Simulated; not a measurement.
# The cluster Be3Br4+ (doublet): inputs that go wrong

Aim: try 1 input for the cluster Be3Br4+ (doublet) as typed, read how each ends, and find what has to change.

Program: an electronic-structure code, Gaussian basis. Level of theory: the settings change from run to run. These are calculated values, not measurements.

7 further runs of the same task are left out: 5 that didn't finish, 2 set aside as unsound or not needed.

**1. The relaxed structure**

An earlier PBE0-D4/def2-SVP relaxation fixed the geometry.

7 atoms, charge 1, spin multiplicity 2.

Atoms are counted from 1 here; the program's logs count them from 0.

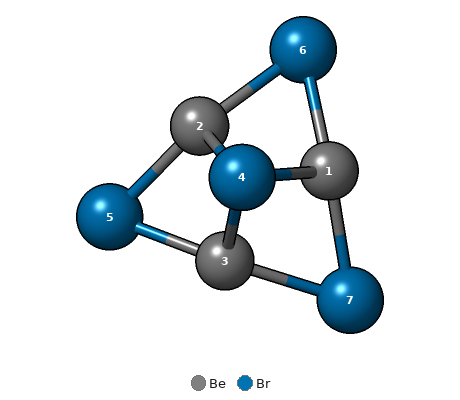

The geometry (beryllium grey, bromine blue); atoms are numbered from 1 in the order of the file.

Coordinates:

| atom | x (Å) | y (Å) | z (Å) |
| --- | --- | --- | --- |
| Be1 | -1.2290 | 0.2080 | -0.1272 |
| Be2 | 0.4221 | -1.1655 | 0.1833 |
| Be3 | 0.8019 | 0.9629 | -0.0048 |
| Br4 | -0.1957 | 0.2071 | 1.9574 |
| Br5 | 2.3468 | -0.4539 | -0.4013 |
| Br6 | -1.4257 | -1.8561 | -0.6297 |
| Br7 | -0.7205 | 2.0975 | -0.9777 |

**2. Attempt 1**

Input file in.yaml:

```yaml
crystal:
  periodic: [false, false, false]
  atoms:
    - {symbol: Be, position_ang: [-1.228965, 0.208021, -0.127175]}
    - {symbol: Be, position_ang: [0.422134, -1.165539, 0.183288]}
    - {symbol: Be, position_ang: [0.801915, 0.962915, -0.004845]}
    - {symbol: Br, position_ang: [-0.195666, 0.207081, 1.957404]}
    - {symbol: Br, position_ang: [2.346815, -0.453925, -0.401252]}
    - {symbol: Br, position_ang: [-1.425719, -1.856053, -0.629744]}
    - {symbol: Br, position_ang: [-0.720524, 2.097501, -0.977677]}
basis:
  gaussian: {orbitals: def2-SVP}
total_charge: 1
magnetization: {spin_polarized: true, initial_magnetization: 1}
hamiltonian: {xc: {name: HF}}
correlation: {method: mp2, frozen_orbitals: {Be: 9}}
scf: {omitted_lower_state_checks: [starts]}
```

Launch:

```sh
> dft run in.yaml --threads 4 --pin off --events-out ev --progress --plain --max-ram 4787MiB
```

What it wrote:

```text
Functional definition: HF
  name "HF"
  cite "Fock, Z. Phys. 61, 126 (1930) doi:10.1007/BF01340294"
  parent pbe
  exchange = exact_x
  correlation = 0
these checks for a lower state are left out or cut short: starts
Error: "frozen_orbitals" has no count for Br
```

Wall time 0.1 s (4 threads of Intel Xeon at 2.50GHz, shared host).

**Diagnosis.** Refused before any calculation. Frozen orbitals are typed for one element alone, and the program wants a count for each. Fix: leave frozen_orbitals out, or give every element a count that its core really has.

**3. How the tries ended**

| attempt | level | ended | cause | time |
| --- | --- | --- | --- | --- |
| 1 | MP2/def2-SVP | refused | frozen orbitals are typed for one element alone, and the program wants a count for each | 0.1 s |

In words: 1 refused. A refusal costs next to no computing time.
